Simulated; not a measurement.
# Se: zone-centre modes as displacements

Selenium (Se, space group P3₁21, No. 152). Drawn is one of the zone-centre modes. The arrows give direction and relative size of each atom's displacement. Modes computed with LDA by linear response (a plane-wave cutoff of 1170 eV and 6 × 6 × 6 k-points).

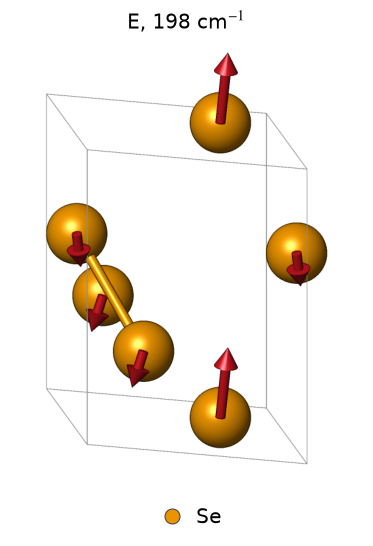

The E mode at 198 cm⁻¹ is twofold, so the motion can also point elsewhere. It absorbs infrared light.

Measured cost: 3.6 min on 4 threads of Arm Neoverse V2, shared host (DFPT phonons, LDA, Se, 3 atoms, k-mesh 6×6×6, cutoff 1170.1 eV).
